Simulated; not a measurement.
## Single-point calculation of C2H4Si2

System: C2H4Si2.
Method: RKS wB97M-V/def2-TZVPP.

The geometry is a minimum found at another level. The geometry comes from this level: PBE0-D4/def2-TZVP.

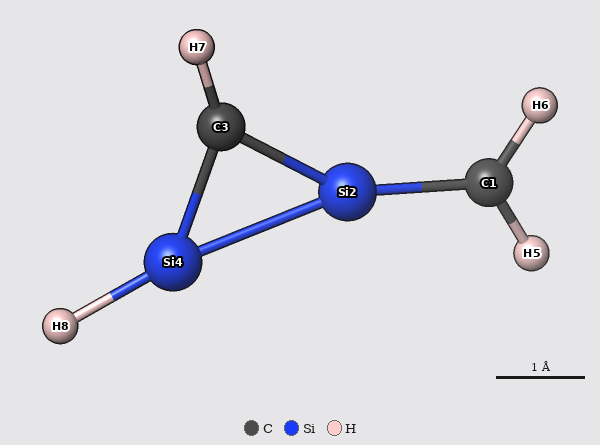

Figure 1. The structure as given in the input (ball-and-stick view, seen at an oblique angle; atoms are numbered from 1 in the order of the input). Bond lengths as drawn: C–H 1.08 Å, C–Si 1.69 to 1.82 Å, H–Si 1.49 Å and Si–Si 2.18 Å.

### The input
```yaml
crystal:
  periodic: [false, false, false]
  atoms:
    - {symbol: C, position_ang: [-0.721844, 1.808594, -0.580059]}
    - {symbol: Si, position_ang: [-0.188530, 0.275639, -0.097836]}
    - {symbol: C, position_ang: [1.178366, -0.832305, 0.371833]}
    - {symbol: Si, position_ang: [-0.237367, -1.826466, 0.466663]}
    - {symbol: H, position_ang: [-1.768928, 2.007571, -0.764598]}
    - {symbol: H, position_ang: [-0.022188, 2.624788, -0.713732]}
    - {symbol: H, position_ang: [2.253767, -0.806049, 0.497163]}
    - {symbol: H, position_ang: [-0.493276, -3.251762, 0.820556]}
basis:
  gaussian: {orbitals: def2-TZVPP}
hamiltonian: {xc: {name: wB97M-V}}
```

Run on 2 threads of Arm Neoverse V2, 95 GiB of memory available, shared host.

Command:
```bash
dft run in.yaml --threads 2 --pin off --events-out ev --progress --plain --max-ram 4352MiB
```

### Output
```
Functional definition: wB97M-V
  name "wB97M-V"
  cite "Mardirossian & Head-Gordon, J. Chem. Phys. 144, 214110 (2016) doi:10.1063/1.4952647"
  cite "Becke, J. Chem. Phys. 107, 8554 (1997) doi:10.1063/1.475007"
  cite "Vydrov & Van Voorhis, J. Chem. Phys. 133, 244103 (2010) doi:10.1063/1.3521275"
  # Of w^i u^j: cxij and so on, Table III.
  parameter omega = 0.3/bohr
  parameter cx = 0.15
  parameter cx01 = 1.007
  parameter cx10 = 0.259
  parameter css00 = 0.443
  parameter css04 = -1.437
  parameter css10 = -4.535
  parameter css20 = -3.390
  parameter css43 = 4.278
  parameter cos00 = 1.000
  parameter cos10 = 1.358
  parameter cos20 = 2.924
  parameter cos21 = -8.812
  parameter cos60 = -1.390
  parameter cos61 = 9.142
  parameter b = 6.0
  parameter c = 0.01
  gx(w, u) = 1 - cx + cx01*u + cx10*w
  gss(w, u) = css00 + css04*u^4 + css10*w + css20*w^2 + css43*w^4*u^3
  gos(w, u) = cos00 + cos10*w + (cos20 + cos21*u)*w^2 + (cos60 + cos61*u)*w^6
  exchange = spin_sum(e_x_unif_sr(omega)*gx(b97_w, b97_u_x)) + cx*exact_x_sr(omega) + exact_x_lr(omega)
  correlation = spin_sum(e_c_pw_mod_same_spin*gss(b97_w, b97_u_same))
      + integral(e_c_pw_mod_opposite_spin*gos(b97_w_opposite, b97_u_opposite)) + vv10(b, c)
1178 factors; their error is unknown
266 factors; integrals over basis functions are off by at most 1.3e-5 eV
mean field evaluation 1: about -17880.1683 eV, gradient 6.2e1 eV
mean field evaluation 2: about -17877.2998 eV, gradient 6.7e1 eV
mean field evaluation 4: about -17889.5453 eV, gradient 2.9e0 eV
mean field evaluation 8: about -17889.5845 eV, gradient 3.0e-1 eV
mean field evaluation 16: about -17889.5847 eV, gradient 3.6e-5 eV
mean field -17889.58467833 eV, -657.4301109326 hartree, gradient 3.6e-5 eV, S^2 0.000000; 0 other end points of the search recorded, 0 dependent functions left out
reference -17889.58472712 eV, -657.4301127256 hartree; 22, 22 occupied and 180, 180 virtual orbitals, 1178 factors
Total energy: -17889.58472712 eV, -657.4301127256 hartree
```

### Results in brief

```tsv
quantity	value
outcome	converged
total energy	−17889.5847 eV
SCF solution under orbital rotations	stable
wall time	9.5 s (CPU time 18 s)
peak memory	0.44 GiB
```
